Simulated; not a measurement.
# Geometry relaxation, with input and output: Bi8Te9 (part 1 of 3)

System: Bi8Te9 (R-3m, 17 atoms in the cell).
Method: DFT, PBE, plane-wave PAW, default files, scalar-relativistic, frozen cores, no spin polarisation.

Its volume is 0.96 times that of the source entry. It belongs to a series of runs on one base structure; here: volume scaled by 0.96, ions relaxed.

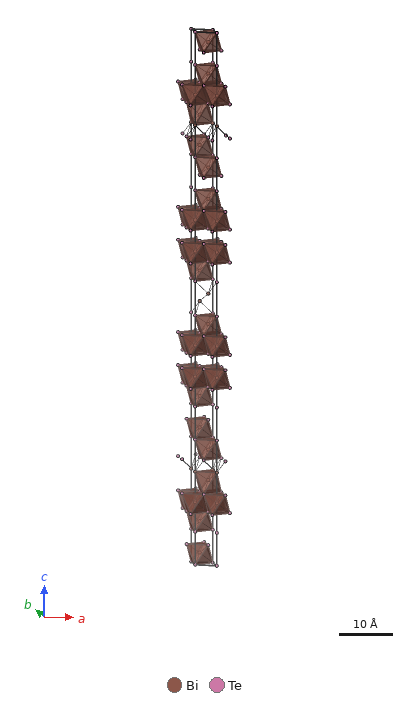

Figure 1. The structure as given in the input (polyhedral view of the cell 3 times as large as that of the calculation, set on its symmetry axes, seen slightly off an axis; polyhedra are completed across the faces of the cell).

Input file
```yaml
crystal:
  lattice:
    - [2.1751990496, 1.2558517568, 33.8693124874]
    - [-2.1751990496, 1.2558517568, 33.8693124874]
    - [0.0, -2.5117035136, 33.8693124874]
  atoms:
    - { symbol: Bi, position: [0.1176967313, 0.1176967313, 0.1176967313] }
    - { symbol: Bi, position: [0.8823032687, 0.8823032687, 0.8823032687] }
    - { symbol: Bi, position: [0.1748656909, 0.1748656909, 0.1748656909] }
    - { symbol: Bi, position: [0.8251343091, 0.8251343091, 0.8251343091] }
    - { symbol: Bi, position: [0.352958743, 0.352958743, 0.352958743] }
    - { symbol: Bi, position: [0.647041257, 0.647041257, 0.647041257] }
    - { symbol: Bi, position: [0.4118534257, 0.4118534257, 0.4118534257] }
    - { symbol: Bi, position: [0.5881465743, 0.5881465743, 0.5881465743] }
    - { symbol: Te, position: [0.2969823236, 0.2969823236, 0.2969823236] }
    - { symbol: Te, position: [0.7030176764, 0.7030176764, 0.7030176764] }
    - { symbol: Te, position: [0.0, 0.0, 0.0] }
    - { symbol: Te, position: [0.2351011707, 0.2351011707, 0.2351011707] }
    - { symbol: Te, position: [0.7648988293, 0.7648988293, 0.7648988293] }
    - { symbol: Te, position: [0.0618312102, 0.0618312102, 0.0618312102] }
    - { symbol: Te, position: [0.9381687898, 0.9381687898, 0.9381687898] }
    - { symbol: Te, position: [0.4679313386, 0.4679313386, 0.4679313386] }
    - { symbol: Te, position: [0.5320686614, 0.5320686614, 0.5320686614] }
kpoints:
  mp_grid: { grid: [10, 10, 10] }
scf:
  occupations: { method: fermi_dirac, width: 0.05 }
hamiltonian:
  xc: pbe
  pseudopotentials: { kind: paw, frozen_core: stored }
output:
  forces: true
  stress: true
  populations: true
  efg: { quadrupole_moments_barn: { Bi: -0.516 } }
  write_density: true
  write_potential: true
  elf: true
  volumetric_format: npy
relax:
  f_tol: 0.02
  max_steps: 60
```

Run as:
```bash
dft run input.yaml --threads 4 --pin off --max-ram 8192MiB --backend cpu --events-out ev --progress --plain --runs-dir out
```

What the program printed
```
Warning: output.stress: scf.convergence.dr2_threshold = 1e-7 eV (the SCF's general default) is looser than the 1.7e-9 eV advised for a printed stress (1e-10 eV for each atom of the cell: 17). What an SCF threshold leaves in a stress goes as its square root, and in the free energy as the threshold itself, and one threshold admits the most on a small cell: of the crystals measured, under no hybrid functional and no lock of the moments, on runs that ended without the residual-converged pass, on stresses that held no estimate of that error, the worst erred by over 100 MPa in a component at 1e-7 eV an atom and by under 5 at 1e-10. Every solve of this run answers to scf.convergence.dr2_threshold, and the tensor of one is reported: a single SCF on the reported geometry and on this run's grids (its basis.xc_grid and basis.ecutrho_ratio typed), with scf.convergence.dr2_threshold at 1.7e-9 eV or tighter, prints it and tightens no other solve. Else set scf.convergence.dr2_threshold to 1.7e-9 eV or tighter. The threshold is an SCF's pass mark: one that does not reach it within its budget of iterations ends unconverged, or closes short of it on a stop that the run arms, and scf.convergence.dr2_threshold's page says what that costs each kind of run
basis.fft_grid_basis auto: the FFT boxes are laid along the combinations [[1, -1, 0], [0, 1, 0], [0, -1, 1]] of the cell's own vectors, 4.350, 33.962 and 4.350 Å long. The dense box has 30×240×30 points. Along the cell's own vectors, as sized, it would have 240×240×240, 64.00 times as many. Of the 12 symmetry operations that the crystal satisfies within crystal.symmetry.tolerance (time reversal apart; of a slab, those that keep its plane) the dense box along the cell's own vectors carries 12, and the one as laid loses 8 of those. basis.fft_grid_basis: typed keeps the cell's own vectors: state it where this run's energies or levels are differenced outside the engine with another run's, or held beside a run that keeps those vectors. Those combinations have planes normal to reciprocal vector 3, as the cell's own vectors have. Each planar average written beside output.write_density, output.write_potential has a row for each plane of the box: 30. The volumetric files lie along those combinations, not along the cell's own vectors: a cube or XSF file states them, and fields.json those of NumPy files.
Te, Bi: output.efg is read without spin–orbit coupling, which moves field gradients at and beside such atoms by some per cent and up to a factor of two; PAW files take it under magnetization.noncollinear and magnetization.spin_orbit
Engine: dft, x86_64-unknown-linux-gnu
Pseudopotentials: kind: paw
Pseudopotential: Bi, paw, valence charge 15, recommended cutoff 420 eV (normal), Bi.paw
Pseudopotential: Te, paw, valence charge 16, recommended cutoff 420 eV (normal), Te.paw
Functional definition: PBE
  parameter kappa = 0.804
  parameter beta = 0.06672455060314922
  exchange = pbe_x(kappa = kappa, mu = beta*pi^2/3)
  correlation = pbe_c(beta = beta)
Crystal: 17 atoms, lattice volume = 555.130 Å³
Basis set: ecut = 420 eV, 10931 PW (Γ), FFT grids on a1−a2, a2, −a2+a3, exchange–correlation on 60×480×60 points (8 copies of the dense FFT grid, shifted against one another)
Bands: 159, of which v1, the nominal top of the filled ones, is band 132 counted from 1 (131 counted from 0)
Symmetry: 12 space group operations
Space group: R-3m (ITA 166), of the structure as read, at distance tolerance 8.2e-5 Å
k-points: 116 of 1000
Non-local potential: Bi, projectors of the file, l = 0: 2, l = 1: 2, l = 2: 2, l = 3: 2
Non-local potential: Te, projectors of the file, l = 0: 2, l = 1: 2, l = 2: 2, l = 3: 2
PAW form: soft (Blöchl's): semilocal exchange-correlation on the pseudo side does not see the compensation charge
PAW one-centre angular grid: Bi, 590 points (default); XC on 64 Gauss nodes
PAW one-centre angular grid: Te, 590 points (default); XC on 64 Gauss nodes
Initial density: superposition of atomic densities (neutral atoms: chi_scale 0, normalization atom), corrected by the library's trained network
Initial wavefunctions: pseudopotential atomic-orbital guess
Functional: x = pbe(κ = 0.804, μ = 0.2195149727645171), c = pbe(β = 0.06672455060314922)
SCF iter   1: F=—  HF=-161995.008671 eV  |F-HF|=—  |Δ(HF+E_count)|=         —  Δρ=1.33e-3  dr2=4.07e-1  ethr=1.77e-3  ⟨swp⟩=6.2  Hψ=71484  notcnv=0  defer=496
preconditioner: auto → Kerker (q_TF=auto, 2.410 Å⁻¹)  [metal: Δε(μ)=0.068 eV  Ē_g=8.578 eV  σ=0.050 eV  W_gap=0.30  n_scr=138 (ndim 8)  ℏωp=15.3 eV  f_vac=0.010  D(μ)=0.25/eV (n_scr^D=2)]
SCF iter   2: F=—  HF=-161994.994101 eV  |F-HF|=—  |Δ(HF+E_count)|=   1.46e-2  Δρ=8.84e-4  dr2=2.80e-1  ethr=1.54e-4  ⟨swp⟩=1.3  Hψ=21359  notcnv=0  defer=1308
SCF iter   3: F=—  HF=-161994.988010 eV  |F-HF|=—  |Δ(HF+E_count)|=   6.09e-3  Δρ=6.16e-4  dr2=1.11e-1  ethr=1.06e-4  ⟨swp⟩=1.0  Hψ=16853  notcnv=0  defer=1308
SCF iter   4: F=—  HF=-161994.984403 eV  |F-HF|=—  |Δ(HF+E_count)|=   3.61e-3  Δρ=5.59e-4  dr2=3.13e-2  ethr=4.20e-5  ⟨swp⟩=1.0  Hψ=16853  notcnv=0  defer=1308
SCF iter   5: F=—  HF=-161994.983678 eV  |F-HF|=—  |Δ(HF+E_count)|=   7.25e-4  Δρ=3.40e-4  dr2=7.17e-3  ethr=1.18e-5  ⟨swp⟩=1.0  Hψ=16853  notcnv=0  defer=1308
SCF iter   6: F=—  HF=-161994.983157 eV  |F-HF|=—  |Δ(HF+E_count)|=   5.20e-4  Δρ=1.02e-4  dr2=2.81e-3  ethr=2.71e-6  ⟨swp⟩=1.0  Hψ=18552  notcnv=0  defer=1468
SCF iter   7: F=—  HF=-161994.983020 eV  |F-HF|=—  |Δ(HF+E_count)|=   1.37e-4  Δρ=6.07e-5  dr2=7.53e-4  ethr=1.06e-6  ⟨swp⟩=1.1  Hψ=16898  notcnv=0  defer=1468
SCF iter   8: F=—  HF=-161994.982978 eV  |F-HF|=—  |Δ(HF+E_count)|=   4.24e-5  Δρ=5.30e-5  dr2=1.35e-4  ethr=2.85e-7  ⟨swp⟩=1.8  Hψ=17145  notcnv=0  defer=1468
SCF iter   9: F=—  HF=-161994.982967 eV  |F-HF|=—  |Δ(HF+E_count)|=   1.08e-5  Δρ=1.76e-5  dr2=1.80e-5  ethr=5.11e-8  ⟨swp⟩=2.2  Hψ=20815  notcnv=0  defer=1468
SCF iter  10: F=-161994.982966 eV  HF=-161994.982967 eV  |F-HF|=1.14e-6  |Δ(HF+E_count)|=   7.77e-8  Δρ=6.88e-6  dr2=1.79e-6  ethr=3.79e-9  ⟨swp⟩=11.3  Hψ=160884  notcnv=0
SCF 1 converged in 10 iterations: F = -161994.982966 eV  dr2 = 1.79e-6
  Residual-converged pass: ⟨swp⟩=1.0  Hψ=18913  notcnv=0  max |occ|·‖R‖ = 7.1e-9 eV (tolerance 1.0e-8 eV)  dr2=1.79e-6  dr2_onsite=5.05e-8  max |Δocc| = 2.8e-13
  greatest PAW one-centre occupation: 0.998 electrons in one spin orbital (limit 2), on the Te atom at site 14 (counted from 0), in its partial waves of l = 2
relax step   1: F+E_penalty+E_count = -161994.98296591 eV  Δ(F+E_penalty+E_count) = +0.000e0 eV  max|allowed force component| = 2.768e-1 eV/Å  Δτ_max = 0.0000 Å  (10 SCF iters, dr2 threshold 1.00e-5 eV, accepted)
Initial density: handed on by an earlier stage of this run
Initial wavefunctions: those handed on with the density
iter 1 solved again at ethr=5.29e-6 eV; its pass at ethr=3.10e-3 eV (dr2=1.40e-2 eV) is discarded
SCF iter   1: F=—  HF=-161995.016581 eV  |F-HF|=—  |Δ(HF+E_count)|=         —  Δρ=1.47e-3  dr2=1.32e-2  ethr=5.29e-6  ⟨swp⟩=2.9  Hψ=60532  notcnv=0  defer=1522
preconditioner: auto → Kerker (q_TF=auto, 2.410 Å⁻¹)  [metal: Δε(μ)=0.071 eV  Ē_g=8.527 eV  σ=0.050 eV  W_gap=0.31  n_scr=138 (ndim 8)  ℏωp=15.3 eV  f_vac=0.008  D(μ)=0.29/eV (n_scr^D=2)]
SCF iter   2: F=—  HF=-161995.015240 eV  |F-HF|=—  |Δ(HF+E_count)|=   1.34e-3  Δρ=8.73e-4  dr2=6.00e-3  ethr=5.00e-6  ⟨swp⟩=1.1  Hψ=16928  notcnv=0  defer=1522
SCF iter   3: F=—  HF=-161995.014670 eV  |F-HF|=—  |Δ(HF+E_count)|=   5.70e-4  Δρ=1.48e-4  dr2=1.29e-3  ethr=2.27e-6  ⟨swp⟩=2.0  Hψ=20548  notcnv=0  defer=1522
SCF iter   4: F=—  HF=-161995.014560 eV  |F-HF|=—  |Δ(HF+E_count)|=   1.10e-4  Δρ=6.15e-5  dr2=4.45e-4  ethr=4.87e-7  ⟨swp⟩=1.1  Hψ=16950  notcnv=0  defer=1522
SCF iter   5: F=—  HF=-161995.014550 eV  |F-HF|=—  |Δ(HF+E_count)|=   1.00e-5  Δρ=3.23e-5  dr2=1.39e-4  ethr=1.69e-7  ⟨swp⟩=2.0  Hψ=17436  notcnv=0  defer=1522
SCF iter   6: F=—  HF=-161995.014550 eV  |F-HF|=—  |Δ(HF+E_count)|=   4.68e-7  Δρ=1.39e-5  dr2=3.45e-5  ethr=5.25e-8  ⟨swp⟩=1.0  Hψ=16929  notcnv=0  defer=1522
SCF iter   7: F=—  HF=-161995.014550 eV  |F-HF|=—  |Δ(HF+E_count)|=   4.46e-7  Δρ=7.65e-6  dr2=1.27e-5  ethr=1.31e-8  ⟨swp⟩=1.0  Hψ=16918  notcnv=0  defer=1522
SCF iter   8: F=-161995.014547 eV  HF=-161995.014549 eV  |F-HF|=2.75e-6  |Δ(HF+E_count)|=   3.96e-7  Δρ=5.82e-6  dr2=3.17e-6  ethr=1.81e-9  ⟨swp⟩=10.4  Hψ=131238  notcnv=0
SCF 2 converged in 8 iterations: F = -161995.014547 eV  dr2 = 3.17e-6
relax step   2: F+E_penalty+E_count = -161995.01454656 eV  Δ(F+E_penalty+E_count) = -3.158e-2 eV  max|allowed force component| = 1.784e-1 eV/Å  Δτ_max = 0.0726 Å  (8 SCF iters, dr2 threshold 4.79e-6 eV, accepted)
SCF iter   1: F=—  HF=-161995.025029 eV  |F-HF|=—  |Δ(HF+E_count)|=         —  Δρ=4.37e-4  dr2=5.87e-3  ethr=3.18e-6  ⟨swp⟩=5.0  Hψ=44818  notcnv=0  defer=1510
preconditioner: auto → Kerker (q_TF=auto, 2.410 Å⁻¹)  [metal: Δε(μ)=0.082 eV  Ē_g=8.544 eV  σ=0.050 eV  W_gap=0.34  n_scr=138 (ndim 8)  ℏωp=15.3 eV  f_vac=0.008  D(μ)=0.31/eV (n_scr^D=2)]
SCF iter   2: F=—  HF=-161995.024625 eV  |F-HF|=—  |Δ(HF+E_count)|=   4.04e-4  Δρ=2.83e-4  dr2=3.20e-3  ethr=2.22e-6  ⟨swp⟩=1.0  Hψ=21232  notcnv=0  defer=1508
SCF iter   3: F=—  HF=-161995.024175 eV  |F-HF|=—  |Δ(HF+E_count)|=   4.51e-4  Δρ=9.07e-5  dr2=3.10e-4  ethr=1.21e-6  ⟨swp⟩=2.0  Hψ=19989  notcnv=0  defer=1508
SCF iter   4: F=—  HF=-161995.024076 eV  |F-HF|=—  |Δ(HF+E_count)|=   9.82e-5  Δρ=4.19e-5  dr2=4.41e-5  ethr=1.18e-7  ⟨swp⟩=2.0  Hψ=19159  notcnv=0  defer=1508
SCF iter   5: F=—  HF=-161995.024077 eV  |F-HF|=—  |Δ(HF+E_count)|=   5.90e-7  Δρ=1.36e-5  dr2=4.94e-6  ethr=1.67e-8  ⟨swp⟩=2.0  Hψ=22119  notcnv=0  defer=1508
SCF iter   6: F=-161995.024077 eV  HF=-161995.024078 eV  |F-HF|=7.88e-7  |Δ(HF+E_count)|=   1.06e-6  Δρ=4.65e-6  dr2=1.11e-6  ethr=7.54e-10  ⟨swp⟩=10.5  Hψ=136671  notcnv=0
SCF 3 converged in 6 iterations: F = -161995.024077 eV  dr2 = 1.11e-6
relax step   3: F+E_penalty+E_count = -161995.02407723 eV  Δ(F+E_penalty+E_count) = -9.531e-3 eV  max|allowed force component| = 2.323e-2 eV/Å  Δτ_max = 0.0174 Å  (6 SCF iters, dr2 threshold 1.99e-6 eV, accepted)
SCF iter   1: F=—  HF=-161995.024498 eV  |F-HF|=—  |Δ(HF+E_count)|=         —  Δρ=1.29e-4  dr2=3.52e-4  ethr=3.33e-6  ⟨swp⟩=3.7  Hψ=30658  notcnv=0  defer=1525
preconditioner: auto → Kerker (q_TF=auto, 2.410 Å⁻¹)  [metal: Δε(μ)=0.080 eV  Ē_g=8.545 eV  σ=0.050 eV  W_gap=0.33  n_scr=138 (ndim 8)  ℏωp=15.3 eV  f_vac=0.008  D(μ)=0.31/eV (n_scr^D=2)]
SCF iter   2: F=—  HF=-161995.024489 eV  |F-HF|=—  |Δ(HF+E_count)|=   8.77e-6  Δρ=8.20e-5  dr2=1.71e-4  ethr=1.33e-7  ⟨swp⟩=1.0  Hψ=21231  notcnv=0  defer=1525
SCF iter   3: F=—  HF=-161995.024480 eV  |F-HF|=—  |Δ(HF+E_count)|=   8.54e-6  Δρ=2.05e-5  dr2=1.70e-5  ethr=6.50e-8  ⟨swp⟩=2.0  Hψ=18329  notcnv=0  defer=1525
SCF iter   4: F=—  HF=-161995.024393 eV  |F-HF|=—  |Δ(HF+E_count)|=   8.75e-5  Δρ=9.68e-6  dr2=3.07e-6  ethr=6.46e-9  ⟨swp⟩=2.0  Hψ=20160  notcnv=0  defer=1525
SCF iter   5: F=—  HF=-161995.024393 eV  |F-HF|=—  |Δ(HF+E_count)|=   1.06e-7  Δρ=3.73e-6  dr2=5.96e-7  ethr=1.16e-9  ⟨swp⟩=2.0  Hψ=21424  notcnv=0  defer=1525
SCF iter   6: F=-161995.024393 eV  HF=-161995.024393 eV  |F-HF|=2.76e-8  |Δ(HF+E_count)|=   1.08e-8  Δρ=1.24e-6  dr2=4.52e-8  ethr=3.79e-11  ⟨swp⟩=9.0  Hψ=131048  notcnv=0
SCF 4 converged in 6 iterations: F = -161995.024393 eV  dr2 = 4.52e-8
relax step   4: F+E_penalty+E_count = -161995.02439274 eV  Δ(F+E_penalty+E_count) = -3.155e-4 eV  max|allowed force component| = 9.186e-3 eV/Å  Δτ_max = 0.0084 Å  (6 SCF iters, accepted)
```

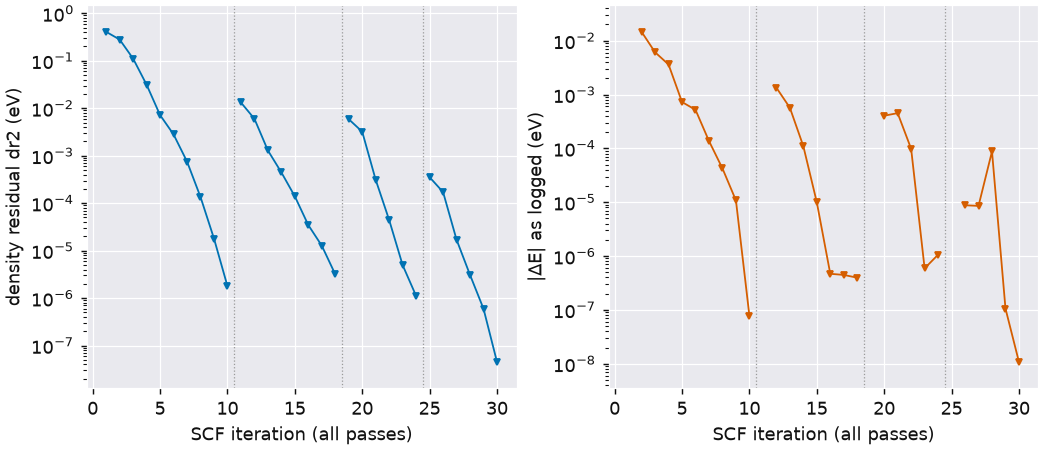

Figure 2. Convergence of the self-consistent field: density residual dr2 and size of the energy change against the SCF iteration. The dotted lines part the SCF passes of the relaxation: geometry steps, rejected trials and re-solves on a re-selected basis. The passes take 10, 8, 6 and 6 iterations.

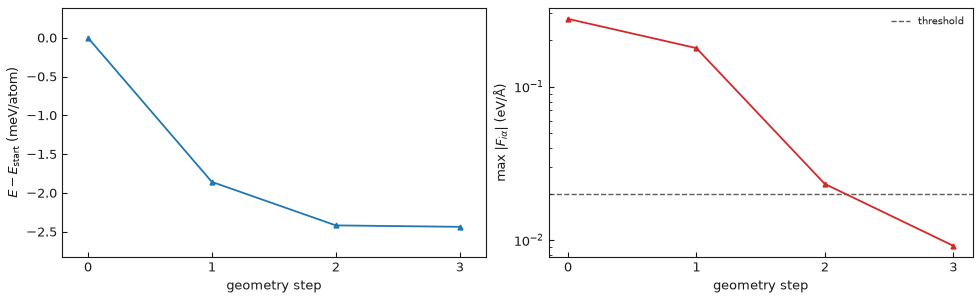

Figure 3. Progress of the relaxation, step by step (the first geometry is step 0 here and step 1 in the log).

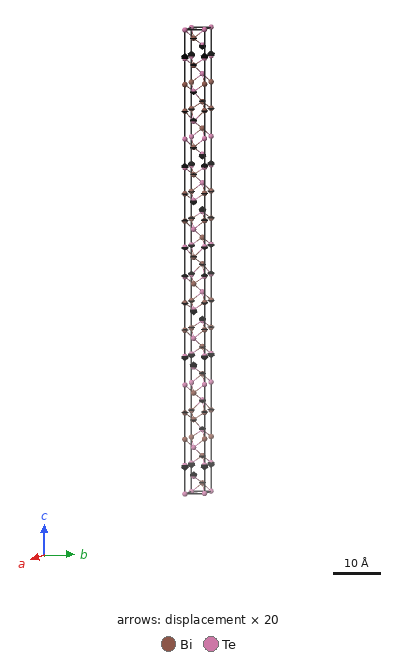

Figure 4. The starting structure with the displacements as black arrows, magnified 20 times (ball-and-stick view of the cell 3 times as large as that of the calculation, set on its symmetry axes, seen slightly off an axis). After 3 geometry steps the energy has fallen by 2.4 meV per atom. The largest force component goes from 0.28 to 0.0092 eV/Å. The largest moves, 0.062 Å, are those of Te14 and Te15. Largest moves by element: Te 0.062 Å, Bi 0.026 Å. The cell stays as it was. Among the contacts that change: Bi3–Te17 3.492 → 3.449 Å, Bi3–Bi4 3.014 → 3.038 Å, Bi5–Te10 3.033 → 3.054 Å, Bi1–Te16 3.043 → 3.063 Å. The space group stays R-3m (No. 166). (Atoms are counted from 1 in the order of the input.)

Run time: the run behind this (17 atoms in its input) took 11 min of wall time on 4 threads of Intel Xeon 6975P-C (Granite Rapids), with a peak memory of 8 GiB. The host was shared, and the program was a development build.
